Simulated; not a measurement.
# Run report: C₄H₆ClFO₂Ti, molecular dynamics (part 1 of 2)

The run: molecular dynamics of C₄H₆ClFO₂Ti, SMILES [CH3][Ti-]1([F])([Cl])[O]C=CC=[O+]1. Method and program: RKS revPBE-d3bjatm/6-31G*.

The geometry comes from this level: PBE0-D4/def2-TZVP. Figures and captions count atoms from 1; the log counts them from 0 in places.

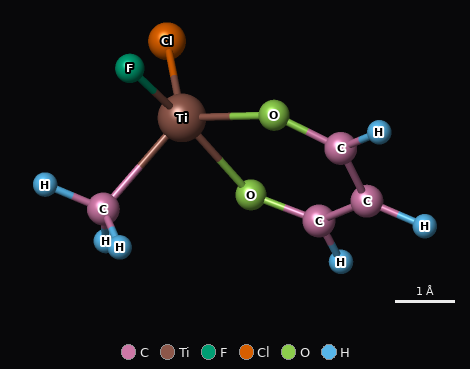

Fig. 1: The starting structure (ball-and-stick view, seen at a tilt). Sticks mark near contacts.

## Input
```yaml
crystal:
  periodic: [false, false, false]
  atoms:
    - {symbol: C, position_ang: [1.934427, -0.778005, -1.093928]}
    - {symbol: Ti, position_ang: [-0.073063, -1.089750, -0.778833]}
    - {symbol: F, position_ang: [0.178921, -2.799312, -0.421387]}
    - {symbol: Cl, position_ang: [-1.192806, -1.129373, -2.679009]}
    - {symbol: O, position_ang: [-0.132055, 0.945066, -0.665438]}
    - {symbol: C, position_ang: [-0.555817, 1.755615, 0.195091]}
    - {symbol: C, position_ang: [-1.127568, 1.388664, 1.411953]}
    - {symbol: C, position_ang: [-1.279410, 0.051891, 1.721659]}
    - {symbol: O, position_ang: [-0.920413, -0.920920, 0.987683]}
    - {symbol: H, position_ang: [2.338548, -1.673853, -1.568614]}
    - {symbol: H, position_ang: [2.384290, -0.650356, -0.102650]}
    - {symbol: H, position_ang: [2.105396, 0.110890, -1.700377]}
    - {symbol: H, position_ang: [-0.464304, 2.820156, -0.049711]}
    - {symbol: H, position_ang: [-1.468833, 2.145617, 2.102895]}
    - {symbol: H, position_ang: [-1.749113, -0.227028, 2.669966]}
basis:
  gaussian: {orbitals: "6-31G*"}
hamiltonian: {xc: {name: revPBE}, dispersion: d3bjatm}
md: {timestep: 1 fs, n_steps: 50, ensemble: nvt_langevin, temperature: 700, initial_velocities: maxwell_boltzmann, friction: 0.01, seed: 267}
```

Machine: 4 CPU threads, shared host.

Launched with:
```bash
dft run in.yaml --threads 4 --pin off --events-out ev --progress --plain --max-ram 66560MiB --backend cpu
```

## Log
```
Functional definition: revPBE
  name "revPBE"
  cite "Zhang & Yang, Phys. Rev. Lett. 80, 890 (1998) doi:10.1103/PhysRevLett.80.890"
  cite "Perdew, Burke & Ernzerhof, Phys. Rev. Lett. 77, 3865 (1996) doi:10.1103/PhysRevLett.77.3865"
  parameter kappa = 1.245
  parameter beta = 0.06672455060314922
  exchange = pbe_x(kappa = kappa, mu = beta*pi^2/3)
  correlation = pbe_c(beta = beta)
1951 factors; their error is unknown
mean field evaluation 1: about -46671.8520 eV, gradient 9.2e1 eV
mean field evaluation 2: about -46213.8433 eV, gradient 4.8e2 eV
mean field evaluation 4: about -46544.2085 eV, gradient 2.7e2 eV
mean field evaluation 8: about -46689.5582 eV, gradient 3.8e-1 eV
mean field -46689.55855592 eV, -1715.8096296108 hartree, gradient 2.6e-5 eV, S^2 0.000000; 0 other end points of the search recorded, 0 dependent functions left out
the calculation of the forces begins
reference -46689.55865215 eV, -1715.8096331470 hartree; 47, 47 occupied and 125, 125 virtual orbitals, 1951 factors
md step     0: t =     0.00 fs  T =   653.3 K  F+E_penalty+E_count = -46690.60126886 eV  E_kin = 1.266748 eV  (51 SCF iters)
these checks for a lower state are left out or cut short: starts, cluster_reference, orbital_swaps, neighbouring_geometries, increment
1951 factors; their error is unknown
mean field evaluation 16: about -46689.4863 eV, gradient 2.1e-4 eV
mean field -46689.48632281 eV, -1715.8069750927 hartree, gradient 8.9e-6 eV, S^2 0.000000; 0 other end points of the search recorded, 0 dependent functions left out
the calculation of the forces begins
reference -46689.48641892 eV, -1715.8069786246 hartree; 47, 47 occupied and 125, 125 virtual orbitals, 1951 factors
md step     1: t =     1.00 fs  T =   623.6 K  F+E_penalty+E_count = -46690.52712925 eV  E_kin = 1.209112 eV  (37 SCF iters, 3 dispersion substeps)
[... from here on the SCF iterations and repeated set-up lines of each step are left out, up to the last step ...]
md step     2: t =     2.00 fs  T =   567.9 K  F+E_penalty+E_count = -46690.40671848 eV  E_kin = 1.101029 eV  (37 SCF iters, 3 dispersion substeps)
md step     3: t =     3.00 fs  T =   500.1 K  F+E_penalty+E_count = -46690.33260653 eV  E_kin = 0.969589 eV  (37 SCF iters, 3 dispersion substeps)
md step     4: t =     4.00 fs  T =   506.4 K  F+E_penalty+E_count = -46690.25139284 eV  E_kin = 0.981955 eV  (37 SCF iters, 3 dispersion substeps)
md step     5: t =     5.00 fs  T =   438.5 K  F+E_penalty+E_count = -46690.14087476 eV  E_kin = 0.850171 eV  (37 SCF iters, 3 dispersion substeps)
md step     6: t =     6.00 fs  T =   408.6 K  F+E_penalty+E_count = -46690.04602580 eV  E_kin = 0.792329 eV  (38 SCF iters, 3 dispersion substeps)
md step     7: t =     7.00 fs  T =   407.3 K  F+E_penalty+E_count = -46690.02451191 eV  E_kin = 0.789716 eV  (37 SCF iters, 3 dispersion substeps)
md step     8: t =     8.00 fs  T =   472.4 K  F+E_penalty+E_count = -46690.08346271 eV  E_kin = 0.916009 eV  (37 SCF iters, 3 dispersion substeps)
md step     9: t =     9.00 fs  T =   511.3 K  F+E_penalty+E_count = -46690.16654065 eV  E_kin = 0.991407 eV  (38 SCF iters, 3 dispersion substeps)
md step    10: t =    10.00 fs  T =   524.6 K  F+E_penalty+E_count = -46690.20799344 eV  E_kin = 1.017166 eV  (38 SCF iters, 3 dispersion substeps)
md step    11: t =    11.00 fs  T =   507.4 K  F+E_penalty+E_count = -46690.18231731 eV  E_kin = 0.983751 eV  (38 SCF iters, 3 dispersion substeps)
md step    12: t =    12.00 fs  T =   493.7 K  F+E_penalty+E_count = -46690.14220196 eV  E_kin = 0.957176 eV  (38 SCF iters, 3 dispersion substeps)
md step    13: t =    13.00 fs  T =   480.1 K  F+E_penalty+E_count = -46690.13299693 eV  E_kin = 0.930897 eV  (38 SCF iters, 3 dispersion substeps)
md step    14: t =    14.00 fs  T =   486.0 K  F+E_penalty+E_count = -46690.08284225 eV  E_kin = 0.942316 eV  (38 SCF iters, 3 dispersion substeps)
md step    15: t =    15.00 fs  T =   446.0 K  F+E_penalty+E_count = -46689.94922911 eV  E_kin = 0.864697 eV  (39 SCF iters, 3 dispersion substeps)
md step    16: t =    16.00 fs  T =   377.6 K  F+E_penalty+E_count = -46689.78662422 eV  E_kin = 0.732090 eV  (38 SCF iters, 3 dispersion substeps)
md step    17: t =    17.00 fs  T =   328.5 K  F+E_penalty+E_count = -46689.69223882 eV  E_kin = 0.636943 eV  (38 SCF iters, 3 dispersion substeps)
md step    18: t =    18.00 fs  T =   334.4 K  F+E_penalty+E_count = -46689.70058569 eV  E_kin = 0.648352 eV  (38 SCF iters, 3 dispersion substeps)
md step    19: t =    19.00 fs  T =   395.7 K  F+E_penalty+E_count = -46689.76238023 eV  E_kin = 0.767311 eV  (38 SCF iters, 3 dispersion substeps)
md step    20: t =    20.00 fs  T =   422.0 K  F+E_penalty+E_count = -46689.81258859 eV  E_kin = 0.818271 eV  (39 SCF iters, 3 dispersion substeps)
md step    21: t =    21.00 fs  T =   409.5 K  F+E_penalty+E_count = -46689.80141327 eV  E_kin = 0.793975 eV  (40 SCF iters, 3 dispersion substeps)
md step    22: t =    22.00 fs  T =   414.1 K  F+E_penalty+E_count = -46689.76327780 eV  E_kin = 0.802878 eV  (40 SCF iters, 3 dispersion substeps)
md step    23: t =    23.00 fs  T =   395.0 K  F+E_penalty+E_count = -46689.78417037 eV  E_kin = 0.765888 eV  (38 SCF iters, 3 dispersion substeps)
md step    24: t =    24.00 fs  T =   490.0 K  F+E_penalty+E_count = -46689.85062995 eV  E_kin = 0.950032 eV  (38 SCF iters, 3 dispersion substeps)
md step    25: t =    25.00 fs  T =   455.1 K  F+E_penalty+E_count = -46689.85654792 eV  E_kin = 0.882463 eV  (39 SCF iters, 3 dispersion substeps)
md step    26: t =    26.00 fs  T =   436.1 K  F+E_penalty+E_count = -46689.77919990 eV  E_kin = 0.845544 eV  (26 SCF iters, 3 dispersion substeps)
md step    27: t =    27.00 fs  T =   396.7 K  F+E_penalty+E_count = -46689.68134287 eV  E_kin = 0.769075 eV  (38 SCF iters, 3 dispersion substeps)
md step    28: t =    28.00 fs  T =   380.9 K  F+E_penalty+E_count = -46689.62763253 eV  E_kin = 0.738466 eV  (39 SCF iters, 3 dispersion substeps)
md step    29: t =    29.00 fs  T =   415.5 K  F+E_penalty+E_count = -46689.67382811 eV  E_kin = 0.805535 eV  (38 SCF iters, 3 dispersion substeps)
md step    30: t =    30.00 fs  T =   436.1 K  F+E_penalty+E_count = -46689.78143032 eV  E_kin = 0.845604 eV  (39 SCF iters, 3 dispersion substeps)
md step    31: t =    31.00 fs  T =   460.4 K  F+E_penalty+E_count = -46689.84181382 eV  E_kin = 0.892714 eV  (38 SCF iters, 3 dispersion substeps)
md step    32: t =    32.00 fs  T =   475.0 K  F+E_penalty+E_count = -46689.83734849 eV  E_kin = 0.920970 eV  (39 SCF iters, 3 dispersion substeps)
md step    33: t =    33.00 fs  T =   461.9 K  F+E_penalty+E_count = -46689.81494751 eV  E_kin = 0.895597 eV  (39 SCF iters, 3 dispersion substeps)
md step    34: t =    34.00 fs  T =   443.6 K  F+E_penalty+E_count = -46689.81419327 eV  E_kin = 0.860108 eV  (37 SCF iters, 3 dispersion substeps)
md step    35: t =    35.00 fs  T =   424.5 K  F+E_penalty+E_count = -46689.83514260 eV  E_kin = 0.823030 eV  (38 SCF iters, 3 dispersion substeps)
md step    36: t =    36.00 fs  T =   434.6 K  F+E_penalty+E_count = -46689.84086211 eV  E_kin = 0.842606 eV  (38 SCF iters, 3 dispersion substeps)
md step    37: t =    37.00 fs  T =   434.5 K  F+E_penalty+E_count = -46689.82007008 eV  E_kin = 0.842409 eV  (39 SCF iters, 3 dispersion substeps)
md step    38: t =    38.00 fs  T =   408.4 K  F+E_penalty+E_count = -46689.79737748 eV  E_kin = 0.791884 eV  (39 SCF iters, 3 dispersion substeps)
md step    39: t =    39.00 fs  T =   444.3 K  F+E_penalty+E_count = -46689.80541162 eV  E_kin = 0.861472 eV  (39 SCF iters, 3 dispersion substeps)
md step    40: t =    40.00 fs  T =   465.9 K  F+E_penalty+E_count = -46689.83721381 eV  E_kin = 0.903317 eV  (26 SCF iters, 3 dispersion substeps)
md step    41: t =    41.00 fs  T =   512.1 K  F+E_penalty+E_count = -46689.86578125 eV  E_kin = 0.992852 eV  (38 SCF iters, 3 dispersion substeps)
md step    42: t =    42.00 fs  T =   533.7 K  F+E_penalty+E_count = -46689.88885766 eV  E_kin = 1.034776 eV  (37 SCF iters, 3 dispersion substeps)
md step    43: t =    43.00 fs  T =   580.3 K  F+E_penalty+E_count = -46689.93356312 eV  E_kin = 1.125122 eV  (37 SCF iters, 3 dispersion substeps)
md step    44: t =    44.00 fs  T =   587.9 K  F+E_penalty+E_count = -46689.94856623 eV  E_kin = 1.139790 eV  (37 SCF iters, 3 dispersion substeps)
md step    45: t =    45.00 fs  T =   582.3 K  F+E_penalty+E_count = -46689.93813352 eV  E_kin = 1.129020 eV  (38 SCF iters, 3 dispersion substeps)
md step    46: t =    46.00 fs  T =   591.6 K  F+E_penalty+E_count = -46689.90022157 eV  E_kin = 1.147113 eV  (38 SCF iters, 3 dispersion substeps)
md step    47: t =    47.00 fs  T =   542.3 K  F+E_penalty+E_count = -46689.83866146 eV  E_kin = 1.051380 eV  (38 SCF iters, 3 dispersion substeps)
md step    48: t =    48.00 fs  T =   513.5 K  F+E_penalty+E_count = -46689.79721541 eV  E_kin = 0.995658 eV  (39 SCF iters, 3 dispersion substeps)
md step    49: t =    49.00 fs  T =   515.4 K  F+E_penalty+E_count = -46689.81096937 eV  E_kin = 0.999382 eV  (39 SCF iters, 3 dispersion substeps)
these checks for a lower state are left out or cut short: starts, cluster_reference, orbital_swaps, neighbouring_geometries, increment
1951 factors; their error is unknown
mean field -46688.85992332 eV, -1715.7839553362 hartree, gradient 1.1e-5 eV, S^2 0.000000; 0 other end points of the search recorded, 0 dependent functions left out
the calculation of the forces begins
reference -46688.86002024 eV, -1715.7839588978 hartree; 47, 47 occupied and 125, 125 virtual orbitals, 1951 factors
1951 factors; their error is unknown
mean field -46688.85992332 eV, -1715.7839553362 hartree, gradient 2.1e-5 eV, S^2 0.000000; 1 other end points of the search recorded, 0 dependent functions left out
the calculation of the forces begins
reference -46688.86002024 eV, -1715.7839588978 hartree; 47, 47 occupied and 125, 125 virtual orbitals, 1951 factors
md step    50: t =    50.00 fs  T =   529.7 K  F+E_penalty+E_count = -46689.85787673 eV  E_kin = 1.027117 eV  (25 SCF iters, 3 dispersion substeps)
```

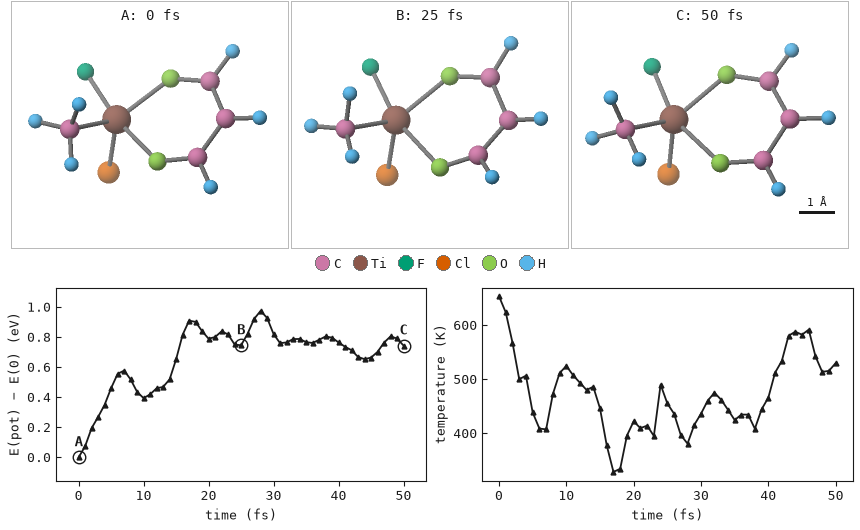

Fig. 2: Frames of the molecular dynamics (ball-and-stick, seen at a tilt) above the curves, on which the letters mark them. The trajectory kept here has 51 frames over 50 fs. The temperature starts at 653 K, ranges from 329 to 653 K and averages 479 K over the second half. The potential energy ends 0.743 eV above its first value. After an unweighted best fit of the last frame on the first, the root-mean-square displacement is 0.32 Å, and H11 has moved furthest (0.86 Å).

The run behind this (15 atoms in its input) took 2.2 min (wall time) on 4 threads of AMD EPYC 7R13. The machine was shared, and the program was a development build.
